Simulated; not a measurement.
# Cs2S (Pnma): the host for defect calculations

Aim: the runs on the perfect crystal Cs2S (Pnma) that a defect calculation needs first.

Calculated with an electronic-structure code; plane-wave PAW DFT, LDA; single point of the host's primitive cell on a dense mesh, in the first sound run; inputs show where later runs differ.

**1. The structure**

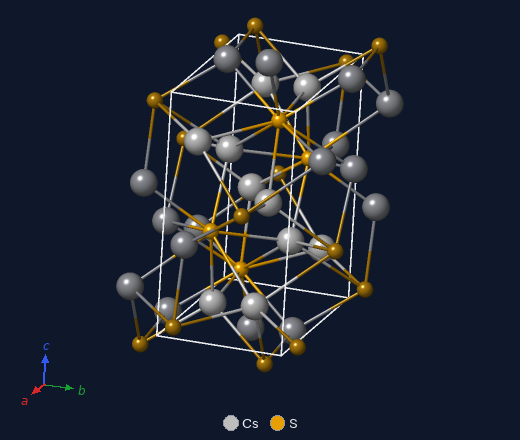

The cell as given, from a free direction (caesium light grey, sulfur orange). Some periodic images of atoms are drawn too.

**2. Primitive cell on a dense mesh**

A dense mesh gives the host's converged energy, against which the supercell's sampling is tested.

The input, dense/input.yaml:

```yaml
crystal:
  lattice:
    - [8.2428210144, 0.0, 0.0]
    - [0.0, 5.1862888707, 0.0]
    - [0.0, 0.0, 10.1080324961]
  atoms:
    - { symbol: Cs, position: [0.4705477449, 0.75, 0.3248253579] }
    - { symbol: Cs, position: [0.5294522551, 0.25, 0.6751746421] }
    - { symbol: Cs, position: [0.9705477449, 0.75, 0.1751746421] }
    - { symbol: Cs, position: [0.0294522551, 0.25, 0.8248253579] }
    - { symbol: Cs, position: [0.3536154441, 0.75, 0.9276789096] }
    - { symbol: Cs, position: [0.6463845559, 0.25, 0.0723210904] }
    - { symbol: Cs, position: [0.8536154441, 0.75, 0.5723210904] }
    - { symbol: Cs, position: [0.1463845559, 0.25, 0.4276789096] }
    - { symbol: S, position: [0.2578892914, 0.75, 0.6123920437] }
    - { symbol: S, position: [0.7421107086, 0.25, 0.3876079563] }
    - { symbol: S, position: [0.7578892914, 0.75, 0.8876079563] }
    - { symbol: S, position: [0.2421107086, 0.25, 0.1123920437] }
basis:
  ecutwfc: 520
  xc_grid: 2
hamiltonian:
  xc: lda
kpoints:
  mp_grid: { grid: [4, 6, 3] }
scf:
  occupations: { method: fermi_dirac, width: 0.01 }
  max_iter: 80
```

Run with:

```console
$ dft run input.yaml --threads 4 --pin off --max-ram 7536MiB --backend cpu --events-out ev --progress --plain --runs-dir out
```

Numbers of over 12 decimals in the logs are rounded to 6 here.

The program printed:

```text
Engine: dft, x86_64-unknown-linux-gnu
Pseudopotentials: kind: paw
Pseudopotential: Cs, paw, valence charge 9, recommended cutoff 420 eV (normal), Cs.paw
Pseudopotential: S, paw, valence charge 6, recommended cutoff 420 eV (normal), S.paw
Functional definition: SPW92
  exchange = slater_x
  correlation = pw_c
Crystal: 12 atoms, lattice volume = 432.115 Å³
Basis set: ecut = 520 eV, 11617 PW (Γ), exchange–correlation on 128×80×160 points (8 copies of the dense FFT grid, shifted against one another)
Bands: 60, of which v1, the nominal top of the filled ones, is band 48 counted from 1 (47 counted from 0)
Symmetry: 8 space group operations
Space group: Pnma (ITA 62), of the structure as read, at distance tolerance 7.6e-5 Å
k-points: 24 of 72
Non-local potential: Cs, projectors of the file, l = 0: 3, l = 1: 2, l = 2: 2, l = 3: 2
Non-local potential: S, projectors of the file, l = 0: 2, l = 1: 2, l = 2: 2
PAW form: soft (Blöchl's): semilocal exchange-correlation on the pseudo side does not see the compensation charge
PAW frozen core: Cs, regenerated for the run's functional, and the local potential with it (the file was generated under x = pbe(κ = 0.804, μ = 0.219515), c = pbe(β = 0.066725))
PAW frozen core: S, regenerated for the run's functional, and the local potential with it (the file was generated under x = pbe(κ = 0.804, μ = 0.219515), c = pbe(β = 0.066725))
PAW one-centre angular grid: Cs, 194 points (default); XC on 64 Gauss nodes
PAW one-centre angular grid: S, 110 points (default); XC on 64 Gauss nodes
Initial density: superposition of atomic densities (neutral atoms: chi_scale 0, normalization atom), corrected by the library's trained network
Initial wavefunctions: pseudopotential atomic-orbital guess
Functional: x = slater, c = lda
SCF iter   1: F=—  HF=-47530.684822 eV  |F-HF|=—  |Δ(HF+E_count)|=         —  Δρ=4.74e-3  dr2=1.64e-1  ethr=1.77e-3  ⟨swp⟩=13.6  Hψ=8874  notcnv=0  defer=2
preconditioner: auto → Resta (q_TF=auto, 2.123 Å⁻¹)  ε∞=3.7  [insulator: Δε(μ)=2.165 eV  Ē_g=9.754 eV  σ=0.010 eV  W_gap=1.00  n_scr=72 (ndim 8)  ℏωp=16.0 eV  f_vac=0.000  D(μ)=0.00/eV (n_scr^D=0)  ε∞_Penn≈3.7]
SCF iter   2: F=—  HF=-47530.645591 eV  |F-HF|=—  |Δ(HF+E_count)|=   3.92e-2  Δρ=2.27e-3  dr2=1.90e-2  ethr=1.71e-4  ⟨swp⟩=2.6  Hψ=2870  notcnv=0  defer=117
SCF iter   3: F=—  HF=-47530.641357 eV  |F-HF|=—  |Δ(HF+E_count)|=   4.23e-3  Δρ=7.73e-4  dr2=3.01e-3  ethr=1.97e-5  ⟨swp⟩=2.0  Hψ=2465  notcnv=0  defer=61
automatic band count: iteration 3 solves 57 bands in place of 60: the levels show a gap, and the empty bands left out lie too high to hold charge; the band table lists the bands solved (type scf.n_extra_bands for more)
SCF iter   4: F=—  HF=-47530.640900 eV  |F-HF|=—  |Δ(HF+E_count)|=   4.57e-4  Δρ=1.04e-4  dr2=6.11e-5  ethr=3.13e-6  ⟨swp⟩=2.0  Hψ=1593  notcnv=0  defer=61
SCF iter   5: F=—  HF=-47530.640838 eV  |F-HF|=—  |Δ(HF+E_count)|=   6.20e-5  Δρ=2.41e-5  dr2=2.85e-6  ethr=6.36e-8  ⟨swp⟩=2.7  Hψ=2460  notcnv=0  defer=61
SCF iter   6: F=-47530.640839 eV  HF=-47530.640839 eV  |F-HF|=1.62e-9  |Δ(HF+E_count)|=   1.62e-6  Δρ=3.26e-6  dr2=6.77e-8  ethr=4.50e-10  ⟨swp⟩=3.0  Hψ=3383  notcnv=0
SCF 1 converged in 6 iterations: F = -47530.640839 eV  dr2 = 6.77e-8
  greatest PAW one-centre occupation: 0.929 electrons in one spin orbital (limit 2), on the Cs atom at site 7 (counted from 0), in its partial waves of l = 0
SCF converged after 6 iterations
Free energy (F): -47530.640839 eV
Harris-Foulkes:  -47530.640839 eV  (|F-HF|=1.62e-9)
Internal energy: -47530.640839 eV  (E = F + TS)
E sigma→0 (E₀):  -47530.640839 eV
Fermi energy:    6.880753 eV
--- Per-component energies (eV) ---
  E_band       = -271.252482
  E_kinetic    = 1580.878621
  E_local      = -1995.141533  (includes V_loc(G=0)·N_el)
  E_nonlocal   = 378.789363
  E_hartree    = 674.614614
  E_xc         = -1777.845686
  E_vxc        = -1377.539176  (∫ρ·V_xc dr)
  E_paw        = -41498.629367  (= ΣΔE_a)
  E_vpaw       = -207.471651  (= ΣTr[D̂ρ^β])
  E_aug_tail   = 0.000002  (compensation charges beyond the density's cutoff)
  E_ewald      = -4896.084094
  E_core_change = 2.777240  (= ΣΔE_core)
  E_smearing   = -0.000000  (= −TS)
  E_closure    = 0.000000  (closes the sum)
  Σ components = -47530.640839   (vs F -47530.640839, Δ=0.00e0)
```

Elapsed: 5.2 s, on 4 threads of Intel Xeon 6975P-C (Granite Rapids), shared host; peak memory 1.6 GiB.

The column dr2 measures how far the density is from self-consistency, as an energy; F and HF (Harris–Foulkes) agree once it is small.

**3. Self-consistent run**

This step: plane-wave PAW DFT, LDA; single point of the defect-free supercell, a test of its k-points.

System of this step: Cs2S (Pnma). The cell holds 48 atoms: 32 Cs and 16 S. Cell: a = 14.036 Å, b = 14.036 Å, c = 14.036 Å, α = 108.1°, β = 136.6°, γ = 87.9°.

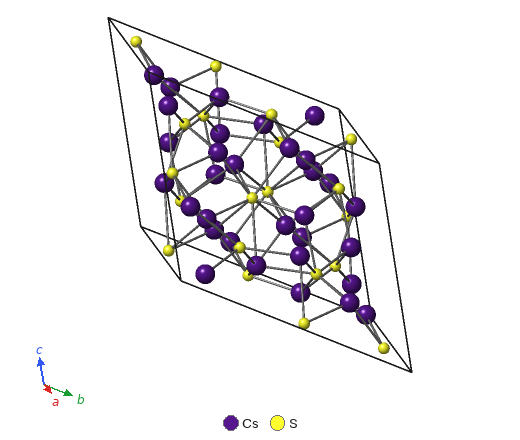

The cell of this step (caesium purple, sulfur yellow). Some periodic images of atoms are drawn too.

The input, pristine.sampling/input.yaml:

```yaml
crystal:
  lattice:
    - [-8.2428210144, 5.1862888707, 10.1080324961]
    - [8.2428210144, -5.1862888707, 10.1080324961]
    - [8.2428210144, 5.1862888707, -10.1080324961]
  atoms:
    - { symbol: Cs, position: [0.037412679, 0.3976865514, 0.1102738724] }
    - { symbol: Cs, position: [0.037412679, 0.8976865514, 0.6102738724] }
    - { symbol: Cs, position: [0.537412679, 0.3976865514, 0.6102738724] }
    - { symbol: Cs, position: [0.537412679, 0.8976865514, 0.1102738724] }
    - { symbol: Cs, position: [0.462587321, 0.1023134486, 0.8897261276] }
    - { symbol: Cs, position: [0.462587321, 0.6023134486, 0.3897261276] }
    - { symbol: Cs, position: [0.962587321, 0.1023134486, 0.3897261276] }
    - { symbol: Cs, position: [0.962587321, 0.6023134486, 0.8897261276] }
    - { symbol: Cs, position: [0.462587321, 0.0728611935, 0.3602738724] }
    - { symbol: Cs, position: [0.462587321, 0.5728611935, 0.8602738724] }
    - { symbol: Cs, position: [0.962587321, 0.0728611935, 0.8602738724] }
    - { symbol: Cs, position: [0.962587321, 0.5728611935, 0.3602738724] }
    - { symbol: Cs, position: [0.037412679, 0.4271388065, 0.6397261276] }
    - { symbol: Cs, position: [0.037412679, 0.9271388065, 0.1397261276] }
    - { symbol: Cs, position: [0.537412679, 0.4271388065, 0.1397261276] }
    - { symbol: Cs, position: [0.537412679, 0.9271388065, 0.6397261276] }
    - { symbol: Cs, position: [0.3388394548, 0.1406471768, 0.551807722] }
    - { symbol: Cs, position: [0.3388394548, 0.6406471768, 0.051807722] }
    - { symbol: Cs, position: [0.8388394548, 0.1406471768, 0.051807722] }
    - { symbol: Cs, position: [0.8388394548, 0.6406471768, 0.551807722] }
    - { symbol: Cs, position: [0.1611605452, 0.3593528232, 0.448192278] }
    - { symbol: Cs, position: [0.1611605452, 0.8593528232, 0.948192278] }
    - { symbol: Cs, position: [0.6611605452, 0.3593528232, 0.948192278] }
    - { symbol: Cs, position: [0.6611605452, 0.8593528232, 0.448192278] }
    - { symbol: Cs, position: [0.1611605452, 0.2129682672, 0.801807722] }
    - { symbol: Cs, position: [0.1611605452, 0.7129682672, 0.301807722] }
    - { symbol: Cs, position: [0.6611605452, 0.2129682672, 0.301807722] }
    - { symbol: Cs, position: [0.6611605452, 0.7129682672, 0.801807722] }
    - { symbol: Cs, position: [0.3388394548, 0.2870317328, 0.198192278] }
    - { symbol: Cs, position: [0.3388394548, 0.7870317328, 0.698192278] }
    - { symbol: Cs, position: [0.8388394548, 0.2870317328, 0.698192278] }
    - { symbol: Cs, position: [0.8388394548, 0.7870317328, 0.198192278] }
    - { symbol: S, position: [0.1811960219, 0.4351406676, 0.0039446457] }
    - { symbol: S, position: [0.1811960219, 0.9351406676, 0.5039446457] }
    - { symbol: S, position: [0.6811960219, 0.4351406676, 0.5039446457] }
    - { symbol: S, position: [0.6811960219, 0.9351406676, 0.0039446457] }
    - { symbol: S, position: [0.3188039781, 0.0648593324, 0.9960553543] }
    - { symbol: S, position: [0.3188039781, 0.5648593324, 0.4960553543] }
    - { symbol: S, position: [0.8188039781, 0.0648593324, 0.4960553543] }
    - { symbol: S, position: [0.8188039781, 0.5648593324, 0.9960553543] }
    - { symbol: S, position: [0.3188039781, 0.3227486238, 0.7539446457] }
    - { symbol: S, position: [0.3188039781, 0.8227486238, 0.2539446457] }
    - { symbol: S, position: [0.8188039781, 0.3227486238, 0.2539446457] }
    - { symbol: S, position: [0.8188039781, 0.8227486238, 0.7539446457] }
    - { symbol: S, position: [0.1811960219, 0.1772513762, 0.2460553543] }
    - { symbol: S, position: [0.1811960219, 0.6772513762, 0.7460553543] }
    - { symbol: S, position: [0.6811960219, 0.1772513762, 0.7460553543] }
    - { symbol: S, position: [0.6811960219, 0.6772513762, 0.2460553543] }
basis:
  ecutwfc: 520
  xc_grid: 2
hamiltonian:
  xc: lda
kpoints:
  mp_grid: { grid: [1, 1, 1] }
scf:
  occupations: { method: fermi_dirac, width: 0.01 }
  max_iter: 80
```

The program printed:

```text
[...]
Crystal: 48 atoms, lattice volume = 1728.459 Å³
Basis set: ecut = 520 eV, 46561 PW (Γ), exchange–correlation on 216×216×216 points (8 copies of the dense FFT grid, shifted against one another)
Bands: 240, of which v1, the nominal top of the filled ones, is band 192 counted from 1 (191 counted from 0)
Symmetry: 32 space group operations
[...]
k-points: 1
[...]
SCF iter   1: F=—  HF=-190122.564006 eV  |F-HF|=—  |Δ(HF+E_count)|=         —  Δρ=4.58e-3  dr2=5.81e-1  ethr=1.77e-3  ⟨swp⟩=9.0  Hψ=1194  notcnv=0  defer=25
[...]
SCF iter   6: F=-190122.406465 eV  HF=-190122.406465 eV  |F-HF|=2.08e-8  |Δ(HF+E_count)|=   4.96e-6  Δρ=2.80e-6  dr2=1.98e-7  ethr=2.60e-10  ⟨swp⟩=3.0  Hψ=607  notcnv=0
SCF 1 converged in 6 iterations: F = -190122.406465 eV  dr2 = 1.98e-7
[...]
SCF converged after 6 iterations
Free energy (F): -190122.406465 eV
[...]
Internal energy: -190122.406465 eV  (E = F + TS)
E sigma→0 (E₀):  -190122.406465 eV
Fermi energy:    6.855159 eV
[...]
```

Run time: 5 s. Hardware: 4 threads; peak memory 2 GiB; 18 s of CPU time.

This step gave:

| Property | Result |
| --- | --- |
| energy over dense mesh | 0.003269 eV/atom |

(Continued in part 2 of 3.)

[Logs are printed without paths, hosts, clocks, repeated set-up lines and the standing remarks that a program may print on its own settings, such as how far it seeks lower states.]

[Hosts, paths, dates, database ids (printed as entryN), source tags and the programs' standing remarks are cut or masked in the printed files.]

[Runs of the host that timed out are not shown.]

[For some hosts the program warned that the k-mesh of the response run may be too coarse for force constants and the static dielectric constant; such warnings are not always shown.]

[The program warned that the k-mesh of a response run behind this text may be too coarse: force constants, and the static dielectric constant and all else formed from them, are not shown converged.]
